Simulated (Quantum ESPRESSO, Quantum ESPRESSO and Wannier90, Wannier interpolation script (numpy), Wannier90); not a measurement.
# Au: Hall response at cheaper and tighter settings

Aim: repeat the whole chain for Au with tighter settings, and see what each step buys.

Main program and level: Quantum ESPRESSO and Wannier90; PBE, plane waves, spinors with spin–orbit coupling; Wannier interpolation.

The database entry behind the starting cell differs from later determinations by our own check (0.1 to 0.3 % short, probably kX units), so it need not match the best structure at ambient conditions.

**1. The structure**

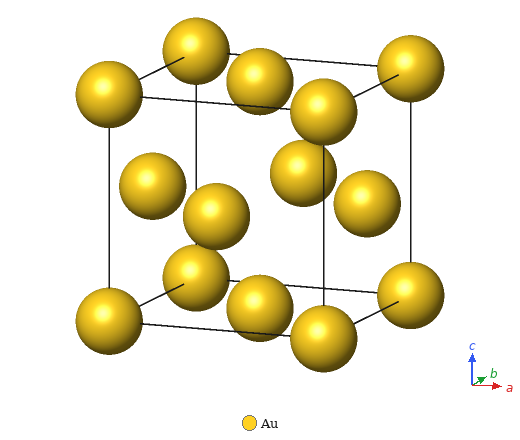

The starting structure, seen slightly off an axis (gold yellow). This picture shows the conventional cell, with its axes. Some periodic images of atoms are drawn too.

The cell is taken from the Crystallography Open Database. 

**2. The state with spin–orbit coupling, Quantum ESPRESSO**

Without spin–orbit coupling the spin Hall conductivity of a non-magnetic crystal vanishes, so the run uses two-component states. It also sets the energy scale for the windows of the Wannier step.

Input file scf.in:

```
&control
  calculation = 'scf', prefix = 'w', outdir = './tmp', pseudo_dir = './pseudo'
/
&system
  ibrav = 0, nat = 1, ntyp = 1
  ecutwfc = 57
  occupations = 'smearing', smearing = 'fd', degauss = 0.003675
  nbnd = 29
  noncolin = .true., lspinorb = .true.
/
&electrons
  conv_thr = 1e-09, mixing_beta = 0.4, mixing_mode = 'plain', electron_maxstep = 100
/
CELL_PARAMETERS angstrom
 0.00000000 2.03500000 2.03500000
 2.03500000 0.00000000 2.03500000
 2.03500000 2.03500000 0.00000000
ATOMIC_SPECIES
 Au 1.0 Au.upf
ATOMIC_POSITIONS crystal
 Au 0.00000000 0.00000000 0.00000000
K_POINTS automatic
 7 7 7 0 0 0
```

The run is started by

```bash
OMP_NUM_THREADS=1 mpirun -n 4 pw.x -nk 4 -in scf.in > scf.out
```

What it wrote:

```text
[excerpt: banner, timings and solver notes left out]
Program PWSCF v.7.5 starts
     bravais-lattice index     =            0
     lattice parameter (alat)  =       5.4385  a.u.
     unit-cell volume          =     113.7417 (a.u.)^3
     number of atoms/cell      =            1
     number of atomic types    =            1
     number of electrons       =        19.00
     number of Kohn-Sham states=           29
[...]
Called by electrons:
     Called by c_bands:
     Called by *egterg:
     Called by h_psi:
                                        0.00s GPU  (     169 calls)
     General routines
     Parallel routines
=------------------------------------------------------------------------------=
   JOB DONE.
=------------------------------------------------------------------------------=
=------------------------------------------------------------------------------=
   JOB DONE.
=------------------------------------------------------------------------------=
[key lines of the parts left out:]
!    total energy              =    -295.40426230 Ry
the Fermi energy is    20.5862 ev
convergence has been achieved in   8 iterations
```

Elapsed: 4.3 s, on 4 MPI ranks of Arm Neoverse V2, shared host.

This step gave:

- Fermi energy: 20.59 eV

The run, held to time reversal, converged; its Fermi energy lies at 20.59 eV on this program's zero.

**3. States on the Wannier mesh**

This interface needs every point of a uniform mesh, without symmetry, and many empty states for the outer window.

Input file nscf.in:

```
&control
  calculation = 'nscf', prefix = 'w', outdir = './tmp', pseudo_dir = './pseudo', verbosity = 'low'
/
&system
  ibrav = 0, nat = 1, ntyp = 1
  ecutwfc = 57
  occupations = 'smearing', smearing = 'fd', degauss = 0.003675
  nbnd = 46
  noncolin = .true., lspinorb = .true.
  nosym = .true., noinv = .true.
/
&electrons
  conv_thr = 1e-09, mixing_beta = 0.4, mixing_mode = 'plain', electron_maxstep = 100, diago_full_acc = .true.
/
CELL_PARAMETERS angstrom
 0.00000000 2.03500000 2.03500000
 2.03500000 0.00000000 2.03500000
 2.03500000 2.03500000 0.00000000
ATOMIC_SPECIES
 Au 1.0 Au.upf
ATOMIC_POSITIONS crystal
 Au 0.00000000 0.00000000 0.00000000
K_POINTS crystal
125
 0.0000000000 0.0000000000 0.0000000000 0.00800000
 0.0000000000 0.0000000000 0.2000000000 0.00800000
 0.0000000000 0.0000000000 0.4000000000 0.00800000
 ... (the rest of the uniform mesh)
```

The run is started by

```bash
OMP_NUM_THREADS=1 mpirun -n 4 pw.x -nk 4 -in nscf.in > nscf.out
```

What it wrote:

```text
[excerpt: banner, timings and solver notes left out]
[banner, memory and clock lines left out]
     bravais-lattice index     =            0
     lattice parameter (alat)  =       5.4385  a.u.
     unit-cell volume          =     113.7417 (a.u.)^3
     number of atoms/cell      =            1
     number of atomic types    =            1
     number of electrons       =        19.00
     number of Kohn-Sham states=           46
     kinetic-energy cutoff     =      57.0000  Ry
     charge density cutoff     =     228.0000  Ry
[...]
Dense  grid:     6615 G-vectors     FFT dimensions: (  27,  27,  27)
     The potential is recalculated from file :
     ./tmp/w.save/charge-density
     Starting wfcs are   20 randomized atomic wfcs +   26 random wfcs
     Band Structure Calculation
     End of band structure calculation
     Number of k-points >= 100: set verbosity='high' to print the bands.
     the Fermi energy is    19.9453 ev
     (compare with:    20.5862 eV, computed in scf)
     XML data file, pseudopotentials, collected wavefunctions
                                        0.00s GPU  (     989 calls)
                                        0.00s GPU  (     989 calls)
```

It took 27 s on 4 MPI ranks.

**4. The interface to Wannier90**

Overlaps between neighbouring points give spreads and the position operator; the spin matrices serve the spin current.

Input file pw2wan.in:

```
&inputpp
  outdir = './tmp', prefix = 'w', seedname = 'w'
  write_mmn = .true., write_amn = .true., write_spn = .true., spn_formatted = .true.
/
```

The run is started by

```bash
OMP_NUM_THREADS=1 mpirun -n 4 pw2wannier90.x -in pw2wan.in > pw2wannier90.out
```

What it wrote:

```text
[excerpt: banner, timings and solver notes left out]
[banner, memory and clock lines left out]
     Reading nscf_save data
     ./tmp/w.save/
     IMPORTANT: XC functional enforced from input :
     Exchange-correlation= PBE
                           (   1   4   3   4   0   0   0)
     Any further DFT definition will be discarded
     Please, verify this is what you really want
     Reading collected, re-writing distributed wavefunctions
      Spin CASE ( non-collinear )
  Wannier mode is: standalone
  -----------------
  *** Reading nnkp
  -----------------
[...]
0.000000    0.000000    0.000000  1  1  1    1.000000
[... cut ...]
  *** Compute  A projections
  Number of local k points =      125
  AMN calculated
  ---------------
  *** Compute  M
  ---------------
  Number of local k points =      125
  MMN calculated
  ------------------
  *** Compute  Spin
  ------------------
  Number of local k points =      125
  SPIN calculated
  *** Orbital terms are not computed
  *** SHC terms are not computed
  ----------------
  *** Write bands
  ----------------
  *** Plot info is not printed
  *** Parity info is not printed
  ------------
  *** Stop pp
  ------------
     Internal routines:
     Internal routines:
```

It took 8.9 s on 4 MPI ranks.

**5. Subspace and localisation**

Wannier90 first disentangles the subspace, then fixes the gauge.

Input file w.win:

```
num_wann = 18
num_bands = 38
exclude_bands = 1-8
dis_win_max = 58.09
dis_froz_max = 22.59
dis_num_iter = 200
dis_conv_tol = 1e-7
dis_mix_ratio = 0.8
num_iter = 200
conv_tol = 1e-6
conv_window = 4
num_print_cycles = 50
guiding_centres = true
spinors = true
spn_formatted = true
write_u_matrices = true
begin projections
f=0.000000,0.000000,0.000000:s;p;d
end projections
begin unit_cell_cart
ang
 0.00000000 2.03500000 2.03500000
 2.03500000 0.00000000 2.03500000
 2.03500000 2.03500000 0.00000000
end unit_cell_cart
begin atoms_frac
Au 0.00000000 0.00000000 0.00000000
end atoms_frac
mp_grid = 5 5 5
begin kpoints
 0.0000000000 0.0000000000 0.0000000000
 0.0000000000 0.0000000000 0.2000000000
 0.0000000000 0.0000000000 0.4000000000
 ... (the rest of the uniform mesh)
end kpoints
```

The run is started by

```bash
OMP_NUM_THREADS=1 mpirun -n 4 wannier90.x w > wannier90.out
```

What it wrote:

```text
[excerpt: banners, tables of k-points and intermediate centres left out]
                                    SYSTEM
                                    ------
                              Lattice Vectors (Ang)
                    a_1     0.000000   2.035000   2.035000
                    a_2     2.035000   0.000000   2.035000
                    a_3     2.035000   2.035000   0.000000
                   Unit Cell Volume:      16.85479  (Ang^3)
                        Reciprocal-Space Vectors (Ang^-1)
                    b_1    -1.543780   1.543780   1.543780
[...]
 All done: wannier90 exiting
```

Read from the output:

```yaml
gauge_invariant_spread: 13.60 Å²
diagonal_spread: 7.18e-4 Å²
off_diagonal_spread: 8.589 Å²
total_spread: 22.19 Å²
```

Interpolated by postw90 (geninterp) along a path through the zone, the model misses the run's bands near the Fermi energy by 99 meV r.m.s. (374 meV at most).

**6. Sums over the zone**

The spin Berry curvature peaks sharply where spin–orbit coupling splits states near the Fermi energy, so the sum is repeated on finer meshes, and a temperature smooths the occupation step.

A script takes Wannier90's subspace and gauge as they are, with no iterations of its own, and reads the exact spin matrices. Pairs of states closer than 0.02 eV are damped in the spin and orbital sums (the key broadening serves the optics alone). Meshes are rounded to multiples of the Wannier mesh, and the results are averaged over the point group, which imposes its zeros and equalities. The key l_leaves_out drops the listed p shells from the orbital operator. 

Input file berry.in:

```
seed = w
model = wannier90
reduce_mesh = true
fermi_energy = 20.58618
temperature = 300
threads = 4
electrons = 11
meshes = 40 40 40  90 90 90  135 135 135
outer_window = 10.85 58.09
frozen_window = 10.85 22.59
l_leaves_out = 2  # p shells of the metals
broadening = 0.05
```

The run is started by

```bash
python berry.py berry.in
```

What it wrote:

```text
Wannier interpolation of Berry-phase quantities

 bands 38, functions 18, k-points 125 (5 5 5), neighbours 8
 states in the outer window: 32 to 34; frozen: 10 to 12
 subspace: Omega_I = 13.5976 A^2 [...]; least singular value of the projections 1.69e-01; [...]; share on the trial orbitals 0.9959
 total spread 22.1870 A^2
   n      centre (A)                     spread (A^2)
   1    0.0000    0.0000    0.0000     1.5529
   2    0.0000    0.0000    0.0000     1.5529
   3    0.0000    0.0000    0.0000     1.9135
   4    0.0000    0.0000    0.0000     1.9135
   5    0.0000    0.0000    0.0000     1.9136
   6    0.0000    0.0000    0.0000     1.9136
[...]
sums are averaged over 96 operations of the point group (48 with time reversal)
 Fermi level of the model for 11 electrons at 300 K: 21.2855 eV (+699 meV from the typed one)
 model ready after 2 s

 anomalous Hall conductivity at the Fermi level (S/cm)
   mesh            T = 0: yz          zx          xy    |  T: yz          zx          xy       seconds   points summed
   40   40   40          0.0         0.0         0.0  |         0.0         0.0         0.0       7.1     64000
   90   90   90          0.0         0.0         0.0  |         0.0         0.0         0.0       2.8     24375
  135  135  135          0.0         0.0         0.0  |         0.0         0.0         0.0       7.8     70000
 mesh 40 40 40: spin Hall z:xy x:yz y:zx     337.9     337.9     337.9; orbital     390.6     390.6     390.6; Nernst   0.000   0.000   0.000
 mesh 90 90 90: spin Hall z:xy x:yz y:zx     338.2     338.2     338.2; orbital     390.5     390.5     390.5; Nernst   0.000   0.000   0.000
 mesh 135 135 135: spin Hall z:xy x:yz y:zx     338.1     338.1     338.1; orbital     390.2     390.2     390.2; Nernst   0.000   0.000   0.000
 largest part removed by the averaging on the shifted mesh 40 40 40 (noise of model and mesh): ahc 0, shc 1, ohc 2

 at the Fermi level, T = 300 K: states below 11.001, density of states 0.271 /eV a cell
[...]
plasma energies xx yy zz (eV):    9.269    9.269    9.269
[...]
spin Hall conductivity ((hbar/e) S/cm); rows current, columns field
   x         0.0        0.0        0.0
             0.0        0.0      338.1
             0.0     -338.1        0.0
   y         0.0        0.0     -338.1
             0.0        0.0        0.0
           338.1        0.0        0.0
   z         0.0      338.1        0.0
          -338.1        0.0        0.0
             0.0        0.0        0.0
 orbital (atom-centred) Hall conductivity ((hbar/e) S/cm); rows current, columns field
   x         0.0        0.0        0.0
             0.0        0.0      390.2
             0.0     -390.2        0.0
   y         0.0        0.0     -390.2
             0.0        0.0        0.0
           390.2        0.0        0.0
   z         0.0      390.2        0.0
          -390.2        0.0        0.0
             0.0        0.0        0.0
[...]
done after 20 s
```

Wall time 20 s (4 threads); peak memory 0.18 GiB.

The model misses the run's bands near the Fermi energy by more than 50 meV r.m.s. or 400 meV, so its sums are not taken as properties.

Read from the output:

* least singular value of the projections: 0.1689
* miss along the path near the Fermi energy, r.m.s.: 0.0986 eV
* miss along the path near the Fermi energy, largest: 0.3742 eV

**7. Self-consistent run, Quantum ESPRESSO**

The chain is run anew with the cutoff, the self-consistent mesh, the Wannier mesh and the top of the frozen window raised together, so their effects aren't told apart.

scf.in, as its differences from that of step 2:

```diff
@@ -5,3 +5,3 @@
   ibrav = 0, nat = 1, ntyp = 1
-  ecutwfc = 57
+  ecutwfc = 65
   occupations = 'smearing', smearing = 'fd', degauss = 0.003675
@@ -22,2 +22,2 @@
 K_POINTS automatic
- 7 7 7 0 0 0
+ 9 9 9 0 0 0
```

The run is started by

```bash
OMP_NUM_THREADS=1 mpirun -n 4 pw.x -nk 4 -in scf.in > scf.out
```

What it wrote:

```text
[excerpt: banner, timings and solver notes left out]
[banner, memory and clock lines left out]
     bravais-lattice index     =            0
     lattice parameter (alat)  =       5.4385  a.u.
     unit-cell volume          =     113.7417 (a.u.)^3
     number of atoms/cell      =            1
     number of atomic types    =            1
     number of electrons       =        19.00
     number of Kohn-Sham states=           29
[...]
The total energy is F=E-TS. E is the sum of the following terms:
     one-electron contribution =     -81.09412265 Ry
     hartree contribution      =      51.60677541 Ry
     xc contribution           =     -50.72121877 Ry
     ewald contribution        =    -215.19897628 Ry
     convergence has been achieved in   8 iterations
     XML data file, charge density, pseudopotentials, collected wavefunctions
                                        0.00s GPU  (     310 calls)
                                        0.00s GPU  (     310 calls)
[key lines of the parts left out:]
!    total energy              =    -295.40761274 Ry
the Fermi energy is    20.9405 ev
```

Wall time 7.3 s (4 MPI ranks).

This step gave:

```yaml
fermi_energy: 20.94 eV
```

The run, held to time reversal, converged; its Fermi energy lies at 20.94 eV on this program's zero.

Against the run before, the free energy moves by -46 meV an atom.

**8. Wannier90**

Wannier90 is run for this member, with up to 200 localisation steps.

w.win, as its differences from that of step 5:

```diff
@@ -4,3 +4,3 @@
 dis_win_max = 58.09
-dis_froz_max = 22.59
+dis_froz_max = 23.94
 dis_num_iter = 200
@@ -28,7 +28,7 @@
 end atoms_frac
-mp_grid = 5 5 5
+mp_grid = 6 6 6
 begin kpoints
  0.0000000000 0.0000000000 0.0000000000
- 0.0000000000 0.0000000000 0.2000000000
- 0.0000000000 0.0000000000 0.4000000000
+ 0.0000000000 0.0000000000 0.1666666667
+ 0.0000000000 0.0000000000 0.3333333333
  ... (the rest of the uniform mesh)
```

The run is started by

```bash
OMP_NUM_THREADS=1 mpirun -n 4 wannier90.x w > wannier90.out
```

What it wrote:

```text
[excerpt: banners, tables of k-points and intermediate centres left out]
                                    SYSTEM
                                    ------
                              Lattice Vectors (Ang)
                    a_1     0.000000   2.035000   2.035000
                    a_2     2.035000   0.000000   2.035000
                    a_3     2.035000   2.035000   0.000000
                   Unit Cell Volume:      16.85479  (Ang^3)
                        Reciprocal-Space Vectors (Ang^-1)
                    b_1    -1.543780   1.543780   1.543780
[...]
 All done: wannier90 exiting
```

Read from the output:

| Item | Value |
| --- | --- |
| gauge-invariant spread | 14.00 Å² |
| diagonal spread | 6.30e-4 Å² |
| off-diagonal spread | 8.860 Å² |
| total spread | 22.87 Å² |

Interpolated by postw90 (geninterp) along a path through the zone, the model misses the run's bands near the Fermi energy by 21 meV r.m.s. (56 meV at most).

[end of part 1 of 2]

[Logs and program files are shortened in this print: banners, set-up blocks, solver, clock and traceback lines can be left out without a mark of their own.]

[Logs are printed without paths, hosts, clocks, repeated set-up lines and the standing remarks that a program may print on its own settings, such as how far it seeks lower states.]

[Hosts, paths, dates, database ids (printed as entryN), source tags and the programs' standing remarks are cut or masked in the printed files.]

[Where a cell is said to come from a database of computed structures, the database is the Materials Project.]

[Lattice constants of own cells that a recipe calls measured were typed without a cited source.]
